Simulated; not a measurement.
**CF (quartet): PBE, BLYP, r2SCAN, B97M-V, PBE0, B3LYP over vertical spin and charge gaps, def2-QZVPP**

Aim: run CF (quartet) with these functionals over vertical spin and charge gaps, and hold them against the top wave-function level at the same points.

Computed with an electronic-structure code, Gaussian basis. Level: def2-QZVPP, all electrons in the functionals.

Plan: PBE, BLYP, r2SCAN, B97M-V, PBE0, B3LYP, at charge 0, quartet; charge 0, doublet; charge 0, sextet; charge 1, triplet; charge 1, quintet.

## (1) The geometry

The geometry is a PBE0/def2-TZVP stationary point (not a proven minimum).

2 atoms, charge 0, spin multiplicity 4.

Atoms are counted from 1 here; the program's logs count them from 0.

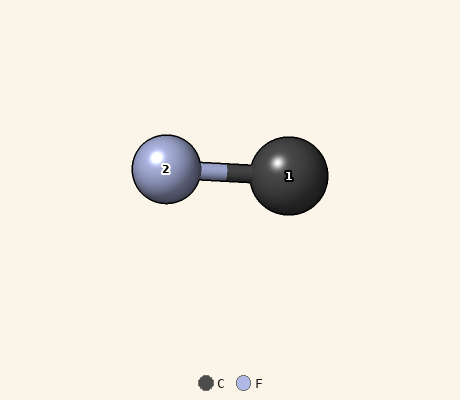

The structure; carbon dark grey, fluorine light blue; atoms are numbered from 1 in the order of the file.

No dispersion term is added; B97M-V holds VV10 nonlocal correlation. B3LYP takes the VWN-RPA correlation.

The geometry shown and the zero of energy belong to the point charge 0, quartet. The yardstick, UCCSD(T), and other wave-function levels (R restricted, U unrestricted, valence and pair active spaces) come from earlier runs.

## (2) PBE, charge 0, quartet

Input file in.yaml:

```yaml
crystal:
  periodic: [false, false, false]
  atoms:
    - {symbol: C, position_ang: [0.000000, 0.000000, 0.000000]}
    - {symbol: F, position_ang: [0.000000, 0.000000, 1.315900]}
basis:
  gaussian: {orbitals: "def2-QZVPP.json"}
magnetization: {spin_polarized: true, initial_magnetization: 3}
hamiltonian: {xc: {name: PBE}}
output: {orbitals: {seedname: orbitals}}
```

Launch:

```
dft run in.yaml --threads 2 --pin off --events-out ev --progress --plain --max-ram 24576MiB --backend cuda --devices 0, --max-vram 18GiB
```

The log of the run:

```text
Functional definition: PBE
  name "PBE"
  cite "Perdew, Burke & Ernzerhof, Phys. Rev. Lett. 77, 3865 (1996) doi:10.1103/PhysRevLett.77.3865"
  parent pbe
  parameter kappa = 0.804
  parameter beta = 0.06672455060314922
  exchange = pbe_x(kappa = kappa, mu = beta*pi^2/3)
  correlation = pbe_c(beta = beta)
354 factors; their error is unknown
mean field evaluation 1: about -3742.5666 eV, gradient 1.3e1 eV
mean field evaluation 2: about -3742.4567 eV, gradient 1.6e1 eV
mean field evaluation 4: about -3743.6586 eV, gradient 2.5e0 eV
mean field evaluation 8: about -3743.6736 eV, gradient 1.7e-2 eV
mean field -3743.67357532 eV, -137.5774663398 hartree, gradient 1.2e-5 eV, S^2 3.752472; 0 other end points of the search recorded, 0 dependent functions left out
reference -3743.67360743 eV, -137.5774675198 hartree; 9, 6 occupied and 105, 108 virtual orbitals, 354 factors
Total energy: -3743.67360743 eV, -137.5774675198 hartree
```

It took 1.6 s on 1 × H100 (card shared with other runs) with 2 threads of AMD EPYC 7R13, shared host; peak host memory 0.76 GiB.

From the report: ⟨S²⟩ of the determinant 3.752 (pure quartet: 3.75).

## (3) PBE, charge 0, doublet

Changes to in.yaml since step 2:

```diff
@@ -7,3 +7,3 @@
   gaussian: {orbitals: "def2-QZVPP.json"}
-magnetization: {spin_polarized: true, initial_magnetization: 3}
+magnetization: {spin_polarized: true, initial_magnetization: 1}
 hamiltonian: {xc: {name: PBE}}
```

The command is unchanged.

The log of the run, cut to the lines that bear on the results:

```text
Functional definition: PBE
  name "PBE"
  cite "Perdew, Burke & Ernzerhof, Phys. Rev. Lett. 77, 3865 (1996) doi:10.1103/PhysRevLett.77.3865"
  parent pbe
[...]
354 factors; their error is unknown
[...]
mean field -3747.11574509 eV, -137.7039637457 hartree, gradient 5.2e-6 eV, S^2 0.753317; 2 other end points of the search recorded, 0 dependent functions left out
reference -3747.11577402 eV, -137.7039648090 hartree; 8, 7 occupied and 106, 107 virtual orbitals, 354 factors
Total energy: -3747.11577402 eV, -137.7039648090 hartree
```

It took 2.1 s on 1 × H100 (card shared with other runs) with 2 threads of AMD EPYC 7R13, shared host; peak host memory 0.76 GiB.

From the report: ⟨S²⟩ of the determinant 0.753 (pure doublet: 0.75).

From charge 0, quartet: -3.442 eV.

## (4) PBE, charge 0, sextet

Changes to in.yaml since step 3:

```diff
@@ -7,3 +7,3 @@
   gaussian: {orbitals: "def2-QZVPP.json"}
-magnetization: {spin_polarized: true, initial_magnetization: 1}
+magnetization: {spin_polarized: true, initial_magnetization: 5}
 hamiltonian: {xc: {name: PBE}}
```

Launched as before.

The log of the run, cut to the lines that bear on the results:

```text
Functional definition: PBE
  name "PBE"
  cite "Perdew, Burke & Ernzerhof, Phys. Rev. Lett. 77, 3865 (1996) doi:10.1103/PhysRevLett.77.3865"
  parent pbe
[...]
354 factors; their error is unknown
[...]
mean field -3730.56250861 eV, -137.0956435255 hartree, gradient 1.8e-5 eV, S^2 8.751945; 2 other end points of the search recorded, 0 dependent functions left out
reference -3730.56254134 eV, -137.0956447280 hartree; 10, 5 occupied and 104, 109 virtual orbitals, 354 factors
Total energy: -3730.56254134 eV, -137.0956447280 hartree
```

It took 3.9 s on 1 × H100 (card shared with other runs) with 2 threads of AMD EPYC 7R13, shared host; peak host memory 0.76 GiB.

From the report: ⟨S²⟩ of the determinant 8.752 (pure sextet: 8.75).

From charge 0, quartet: +13.111 eV.

## (5) PBE, charge 1, triplet

Changes to in.yaml since step 4:

```diff
@@ -7,3 +7,4 @@
   gaussian: {orbitals: "def2-QZVPP.json"}
-magnetization: {spin_polarized: true, initial_magnetization: 5}
+total_charge: 1
+magnetization: {spin_polarized: true, initial_magnetization: 2}
 hamiltonian: {xc: {name: PBE}}
```

The command is unchanged.

The log of the run, cut to the lines that bear on the results:

```text
Functional definition: PBE
  name "PBE"
  cite "Perdew, Burke & Ernzerhof, Phys. Rev. Lett. 77, 3865 (1996) doi:10.1103/PhysRevLett.77.3865"
  parent pbe
[...]
354 factors; their error is unknown
[...]
mean field -3733.17693456 eV, -137.1917219068 hartree, gradient 1.9e-5 eV, S^2 2.010709; 3 other end points of the search recorded, 0 dependent functions left out
reference -3733.17696036 eV, -137.1917228550 hartree; 8, 6 occupied and 106, 108 virtual orbitals, 354 factors
Total energy: -3733.17696036 eV, -137.1917228550 hartree
```

Run time: 3.2 s. Hardware: 1 × H100 (card shared with other runs) with 2 threads of AMD EPYC 7R13, shared host; peak host memory 0.76 GiB.

From the report: ⟨S²⟩ of the determinant 2.011 (pure triplet: 2.00).

From charge 0, quartet: +10.497 eV.

## (6) PBE, charge 1, quintet

Changes to in.yaml since step 5:

```diff
@@ -8,3 +8,3 @@
 total_charge: 1
-magnetization: {spin_polarized: true, initial_magnetization: 2}
+magnetization: {spin_polarized: true, initial_magnetization: 4}
 hamiltonian: {xc: {name: PBE}}
```

Same command.

The log of the run, cut to the lines that bear on the results:

```text
Functional definition: PBE
  name "PBE"
  cite "Perdew, Burke & Ernzerhof, Phys. Rev. Lett. 77, 3865 (1996) doi:10.1103/PhysRevLett.77.3865"
  parent pbe
[...]
354 factors; their error is unknown
[...]
mean field -3726.24487305 eV, -136.9369733452 hartree, gradient 2.5e-6 eV, S^2 6.002205; 1 other end points of the search recorded, 0 dependent functions left out
reference -3726.24490650 eV, -136.9369745745 hartree; 9, 5 occupied and 105, 109 virtual orbitals, 354 factors
Total energy: -3726.24490650 eV, -136.9369745745 hartree
```

It took 2.3 s on 1 × H100 (card shared with other runs) with 2 threads of AMD EPYC 7R13, shared host; peak host memory 0.76 GiB.

From the report: ⟨S²⟩ of the determinant 6.002 (pure quintet: 6.00).

From charge 0, quartet: +17.429 eV.

## (7) BLYP, charge 0, quartet

Input file in.yaml:

```yaml
crystal:
  periodic: [false, false, false]
  atoms:
    - {symbol: C, position_ang: [0.000000, 0.000000, 0.000000]}
    - {symbol: F, position_ang: [0.000000, 0.000000, 1.315900]}
basis:
  gaussian: {orbitals: "def2-QZVPP.json"}
magnetization: {spin_polarized: true, initial_magnetization: 3}
hamiltonian: {xc: {name: BLYP}}
```

Launched as before.

The log of the run, cut to the lines that bear on the results:

```text
Functional definition: BLYP
  name "BLYP"
  cite "Becke, Phys. Rev. A 38, 3098 (1988) doi:10.1103/PhysRevA.38.3098"
  cite "Lee, Yang & Parr, Phys. Rev. B 37, 785 (1988) doi:10.1103/PhysRevB.37.785"
[...]
354 factors; their error is unknown
[...]
mean field -3746.98240333 eV, -137.6990635265 hartree, gradient 1.6e-5 eV, S^2 3.752511; 0 other end points of the search recorded, 0 dependent functions left out
reference -3746.98262870 eV, -137.6990718086 hartree; 9, 6 occupied and 105, 108 virtual orbitals, 354 factors
Total energy: -3746.98262870 eV, -137.6990718086 hartree
```

Run time: 5.5 s. Hardware: 1 × H100 (card shared with other runs) with 2 threads of AMD EPYC 7R13, shared host; peak host memory 0.76 GiB.

From the report: ⟨S²⟩ of the determinant 3.753 (pure quartet: 3.75).

## (8) BLYP, charge 0, doublet

Changes to in.yaml since step 7:

```diff
@@ -7,3 +7,3 @@
   gaussian: {orbitals: "def2-QZVPP.json"}
-magnetization: {spin_polarized: true, initial_magnetization: 3}
+magnetization: {spin_polarized: true, initial_magnetization: 1}
 hamiltonian: {xc: {name: BLYP}}
```

Launched as before.

The log of the run, cut to the lines that bear on the results:

```text
Functional definition: BLYP
  name "BLYP"
  cite "Becke, Phys. Rev. A 38, 3098 (1988) doi:10.1103/PhysRevA.38.3098"
  cite "Lee, Yang & Parr, Phys. Rev. B 37, 785 (1988) doi:10.1103/PhysRevB.37.785"
[...]
354 factors; their error is unknown
[...]
mean field -3750.76191090 eV, -137.8379578677 hartree, gradient 7.9e-6 eV, S^2 0.753053; 2 other end points of the search recorded, 0 dependent functions left out
reference -3750.76212955 eV, -137.8379659031 hartree; 8, 7 occupied and 106, 107 virtual orbitals, 354 factors
Total energy: -3750.76212955 eV, -137.8379659031 hartree
```

Wall time 3 s (1 × H100 (card shared with other runs) with 2 threads of AMD EPYC 7R13, shared host); peak host memory 0.76 GiB.

From the report: ⟨S²⟩ of the determinant 0.753 (pure doublet: 0.75).

From charge 0, quartet: -3.780 eV.

## (9) BLYP, charge 0, sextet

Changes to in.yaml since step 8:

```diff
@@ -7,3 +7,3 @@
   gaussian: {orbitals: "def2-QZVPP.json"}
-magnetization: {spin_polarized: true, initial_magnetization: 1}
+magnetization: {spin_polarized: true, initial_magnetization: 5}
 hamiltonian: {xc: {name: BLYP}}
```

Same command.

The log of the run, cut to the lines that bear on the results:

```text
Functional definition: BLYP
  name "BLYP"
  cite "Becke, Phys. Rev. A 38, 3098 (1988) doi:10.1103/PhysRevA.38.3098"
  cite "Lee, Yang & Parr, Phys. Rev. B 37, 785 (1988) doi:10.1103/PhysRevB.37.785"
[...]
354 factors; their error is unknown
[...]
mean field -3733.69504197 eV, -137.2107620030 hartree, gradient 2.0e-5 eV, S^2 8.751997; 2 other end points of the search recorded, 0 dependent functions left out
reference -3733.69528351 eV, -137.2107708794 hartree; 10, 5 occupied and 104, 109 virtual orbitals, 354 factors
Total energy: -3733.69528351 eV, -137.2107708794 hartree
```

Run time: 2.7 s. Hardware: 1 × H100 (card shared with other runs) with 2 threads of AMD EPYC 7R13, shared host; peak host memory 0.75 GiB.

From the report: ⟨S²⟩ of the determinant 8.752 (pure sextet: 8.75).

From charge 0, quartet: +13.287 eV.

## (10) BLYP, charge 1, triplet

Changes to in.yaml since step 9:

```diff
@@ -7,3 +7,4 @@
   gaussian: {orbitals: "def2-QZVPP.json"}
-magnetization: {spin_polarized: true, initial_magnetization: 5}
+total_charge: 1
+magnetization: {spin_polarized: true, initial_magnetization: 2}
 hamiltonian: {xc: {name: BLYP}}
```

Same command.

The log of the run, cut to the lines that bear on the results:

```text
Functional definition: BLYP
  name "BLYP"
  cite "Becke, Phys. Rev. A 38, 3098 (1988) doi:10.1103/PhysRevA.38.3098"
  cite "Lee, Yang & Parr, Phys. Rev. B 37, 785 (1988) doi:10.1103/PhysRevB.37.785"
[...]
354 factors; their error is unknown
[...]
mean field -3736.73757247 eV, -137.3225729366 hartree, gradient 4.6e-5 eV, S^2 2.006193; 2 other end points of the search recorded, 0 dependent functions left out
reference -3736.73776275 eV, -137.3225799292 hartree; 8, 6 occupied and 106, 108 virtual orbitals, 354 factors
Total energy: -3736.73776275 eV, -137.3225799292 hartree
```

It took 1.8 s on 1 × H100 (card shared with other runs) with 2 threads of AMD EPYC 7R13, shared host; peak host memory 0.76 GiB.

From the report: ⟨S²⟩ of the determinant 2.006 (pure triplet: 2.00).

From charge 0, quartet: +10.245 eV.

## (11) BLYP, charge 1, quintet

Changes to in.yaml since step 10:

```diff
@@ -8,3 +8,3 @@
 total_charge: 1
-magnetization: {spin_polarized: true, initial_magnetization: 2}
+magnetization: {spin_polarized: true, initial_magnetization: 4}
 hamiltonian: {xc: {name: BLYP}}
```

Launched as before.

The log of the run, cut to the lines that bear on the results:

```text
Functional definition: BLYP
  name "BLYP"
  cite "Becke, Phys. Rev. A 38, 3098 (1988) doi:10.1103/PhysRevA.38.3098"
  cite "Lee, Yang & Parr, Phys. Rev. B 37, 785 (1988) doi:10.1103/PhysRevB.37.785"
[...]
354 factors; their error is unknown
[...]
mean field -3729.56287549 eV, -137.0589076858 hartree, gradient 4.9e-5 eV, S^2 6.002043; 1 other end points of the search recorded, 0 dependent functions left out
reference -3729.56308899 eV, -137.0589155317 hartree; 9, 5 occupied and 105, 109 virtual orbitals, 354 factors
Total energy: -3729.56308899 eV, -137.0589155317 hartree
```

Run time: 2.1 s. Hardware: 1 × H100 (card shared with other runs) with 2 threads of AMD EPYC 7R13, shared host; peak host memory 0.76 GiB.

From the report: ⟨S²⟩ of the determinant 6.002 (pure quintet: 6.00).

From charge 0, quartet: +17.420 eV.

## (12) r2SCAN, charge 0, quartet

Input file in.yaml:

```yaml
crystal:
  periodic: [false, false, false]
  atoms:
    - {symbol: C, position_ang: [0.000000, 0.000000, 0.000000]}
    - {symbol: F, position_ang: [0.000000, 0.000000, 1.315900]}
basis:
  gaussian: {orbitals: "def2-QZVPP.json"}
magnetization: {spin_polarized: true, initial_magnetization: 3}
hamiltonian: {xc: {name: r2SCAN}}
```

Same command.

The log of the run, cut to the lines that bear on the results:

```text
Functional definition: r2SCAN
  name "r2SCAN"
  cite "Furness, Kaplan, Ning, Perdew & Sun, J. Phys. Chem. Lett. 11, 8208 (2020) doi:10.1021/acs.jpclett.0c02405"
  cite "Furness, Kaplan, Ning, Perdew & Sun, J. Phys. Chem. Lett. 11, 9248 (2020) doi:10.1021/acs.jpclett.0c03077"
  parent r2scan
[...]
354 factors; their error is unknown
[...]
mean field -3746.18577227 eV, -137.6697878749 hartree, gradient 4.2e-5 eV, S^2 3.754272; 0 other end points of the search recorded, 0 dependent functions left out
reference -3746.18578387 eV, -137.6697883012 hartree; 9, 6 occupied and 105, 108 virtual orbitals, 354 factors
Total energy: -3746.18578387 eV, -137.6697883012 hartree
```

Wall time 5.5 s (1 × H100 (card shared with other runs) with 2 threads of AMD EPYC 7R13, shared host); peak host memory 0.77 GiB.

From the report: ⟨S²⟩ of the determinant 3.754 (pure quartet: 3.75).

## (13) r2SCAN, charge 0, doublet

Changes to in.yaml since step 12:

```diff
@@ -7,3 +7,3 @@
   gaussian: {orbitals: "def2-QZVPP.json"}
-magnetization: {spin_polarized: true, initial_magnetization: 3}
+magnetization: {spin_polarized: true, initial_magnetization: 1}
 hamiltonian: {xc: {name: r2SCAN}}
```

Same command.

The log of the run, cut to the lines that bear on the results:

```text
Functional definition: r2SCAN
  name "r2SCAN"
  cite "Furness, Kaplan, Ning, Perdew & Sun, J. Phys. Chem. Lett. 11, 8208 (2020) doi:10.1021/acs.jpclett.0c02405"
  cite "Furness, Kaplan, Ning, Perdew & Sun, J. Phys. Chem. Lett. 11, 9248 (2020) doi:10.1021/acs.jpclett.0c03077"
  parent r2scan
[...]
354 factors; their error is unknown
[...]
mean field -3749.21167553 eV, -137.7809877689 hartree, gradient 4.8e-5 eV, S^2 0.756258; 1 other end points of the search recorded, 0 dependent functions left out
reference -3749.21168544 eV, -137.7809881331 hartree; 8, 7 occupied and 106, 107 virtual orbitals, 354 factors
Total energy: -3749.21168544 eV, -137.7809881331 hartree
```

It took 4.3 s on 1 × H100 (card shared with other runs) with 2 threads of AMD EPYC 7R13, shared host; peak host memory 0.76 GiB.

From the report: ⟨S²⟩ of the determinant 0.756 (pure doublet: 0.75).

From charge 0, quartet: -3.026 eV.

## (14) r2SCAN, charge 0, sextet

Changes to in.yaml since step 13:

```diff
@@ -7,3 +7,3 @@
   gaussian: {orbitals: "def2-QZVPP.json"}
-magnetization: {spin_polarized: true, initial_magnetization: 1}
+magnetization: {spin_polarized: true, initial_magnetization: 5}
 hamiltonian: {xc: {name: r2SCAN}}
```

The command is unchanged.

The log of the run, cut to the lines that bear on the results:

```text
Functional definition: r2SCAN
  name "r2SCAN"
  cite "Furness, Kaplan, Ning, Perdew & Sun, J. Phys. Chem. Lett. 11, 8208 (2020) doi:10.1021/acs.jpclett.0c02405"
  cite "Furness, Kaplan, Ning, Perdew & Sun, J. Phys. Chem. Lett. 11, 9248 (2020) doi:10.1021/acs.jpclett.0c03077"
  parent r2scan
[...]
354 factors; their error is unknown
[...]
mean field -3733.26583619 eV, -137.1949889815 hartree, gradient 5.1e-5 eV, S^2 8.754048; 0 other end points of the search recorded, 0 dependent functions left out
reference -3733.26584682 eV, -137.1949893723 hartree; 10, 5 occupied and 104, 109 virtual orbitals, 354 factors
Total energy: -3733.26584682 eV, -137.1949893723 hartree
```

Run time: 2.9 s. Hardware: 1 × H100 (card shared with other runs) with 2 threads of AMD EPYC 7R13, shared host; peak host memory 0.77 GiB.

From the report: ⟨S²⟩ of the determinant 8.754 (pure sextet: 8.75).

From charge 0, quartet: +12.920 eV.

## (15) r2SCAN, charge 1, triplet

Changes to in.yaml since step 14:

```diff
@@ -7,3 +7,4 @@
   gaussian: {orbitals: "def2-QZVPP.json"}
-magnetization: {spin_polarized: true, initial_magnetization: 5}
+total_charge: 1
+magnetization: {spin_polarized: true, initial_magnetization: 2}
 hamiltonian: {xc: {name: r2SCAN}}
```

Same command.

The log of the run, cut to the lines that bear on the results:

```text
Functional definition: r2SCAN
  name "r2SCAN"
  cite "Furness, Kaplan, Ning, Perdew & Sun, J. Phys. Chem. Lett. 11, 8208 (2020) doi:10.1021/acs.jpclett.0c02405"
  cite "Furness, Kaplan, Ning, Perdew & Sun, J. Phys. Chem. Lett. 11, 9248 (2020) doi:10.1021/acs.jpclett.0c03077"
  parent r2scan
[...]
354 factors; their error is unknown
[...]
mean field -3735.43857346 eV, -137.2748356033 hartree, gradient 1.4e-5 eV, S^2 2.013879; 3 other end points of the search recorded, 0 dependent functions left out
reference -3735.43858095 eV, -137.2748358788 hartree; 8, 6 occupied and 106, 108 virtual orbitals, 354 factors
Total energy: -3735.43858095 eV, -137.2748358788 hartree
```

Wall time 1.9 s (1 × H100 (card shared with other runs) with 2 threads of AMD EPYC 7R13, shared host); peak host memory 0.77 GiB.

From the report: ⟨S²⟩ of the determinant 2.014 (pure triplet: 2.00).

From charge 0, quartet: +10.747 eV.

## (16) r2SCAN, charge 1, quintet

Changes to in.yaml since step 15:

```diff
@@ -8,3 +8,3 @@
 total_charge: 1
-magnetization: {spin_polarized: true, initial_magnetization: 2}
+magnetization: {spin_polarized: true, initial_magnetization: 4}
 hamiltonian: {xc: {name: r2SCAN}}
```

Same command.

The log of the run, cut to the lines that bear on the results:

```text
Functional definition: r2SCAN
  name "r2SCAN"
  cite "Furness, Kaplan, Ning, Perdew & Sun, J. Phys. Chem. Lett. 11, 8208 (2020) doi:10.1021/acs.jpclett.0c02405"
  cite "Furness, Kaplan, Ning, Perdew & Sun, J. Phys. Chem. Lett. 11, 9248 (2020) doi:10.1021/acs.jpclett.0c03077"
  parent r2scan
[...]
354 factors; their error is unknown
[...]
mean field -3729.11417707 eV, -137.0424183228 hartree, gradient 6.3e-5 eV, S^2 6.004085; 0 other end points of the search recorded, 0 dependent functions left out
reference -3729.11418717 eV, -137.0424186940 hartree; 9, 5 occupied and 105, 109 virtual orbitals, 354 factors
Total energy: -3729.11418717 eV, -137.0424186940 hartree
```

It took 2.2 s on 1 × H100 (card shared with other runs) with 2 threads of AMD EPYC 7R13, shared host; peak host memory 0.77 GiB.

From the report: ⟨S²⟩ of the determinant 6.004 (pure quintet: 6.00).

From charge 0, quartet: +17.072 eV.

## (17) B97M-V, charge 0, quartet

Input file in.yaml:

```yaml
crystal:
  periodic: [false, false, false]
  atoms:
    - {symbol: C, position_ang: [0.000000, 0.000000, 0.000000]}
    - {symbol: F, position_ang: [0.000000, 0.000000, 1.315900]}
basis:
  gaussian: {orbitals: "def2-QZVPP.json"}
magnetization: {spin_polarized: true, initial_magnetization: 3}
hamiltonian: {xc: {name: B97M-V}}
```

The command is unchanged.

The log of the run, cut to the lines that bear on the results:

```text
Functional definition: B97M-V
  name "B97M-V"
  cite "Mardirossian & Head-Gordon, J. Chem. Phys. 142, 074111 (2015) doi:10.1063/1.4907719"
  cite "Becke, J. Chem. Phys. 107, 8554 (1997) doi:10.1063/1.475007"
  cite "Vydrov & Van Voorhis, J. Chem. Phys. 133, 244103 (2010) doi:10.1063/1.3521275"
  # Of w^i u^j: cxij and so on, Table III.
[...]
  gx(w, u) = cx00 + cx01*u + cx02*u^2 + (cx10 + cx11*u)*w
[...]
  gos(w, u) = cos00 + cos01*u + cos03*u^3 + cos10*w + cos32*w^3*u^2
[...]
      + integral(e_c_pw_mod_opposite_spin*gos(b97_w_opposite, b97_u_opposite)) + vv10(b, c)
354 factors; their error is unknown
[...]
mean field -3746.35011713 eV, -137.6758274372 hartree, gradient 7.0e-5 eV, S^2 3.754294; 0 other end points of the search recorded, 0 dependent functions left out
reference -3746.35016295 eV, -137.6758291210 hartree; 9, 6 occupied and 105, 108 virtual orbitals, 354 factors
Total energy: -3746.35016295 eV, -137.6758291210 hartree
```

Wall time 3.7 s (1 × H100 (card shared with other runs) with 2 threads of AMD EPYC 7R13, shared host); peak host memory 0.78 GiB.

From the report: ⟨S²⟩ of the determinant 3.754 (pure quartet: 3.75).

(Continued in part 2 of 2.)
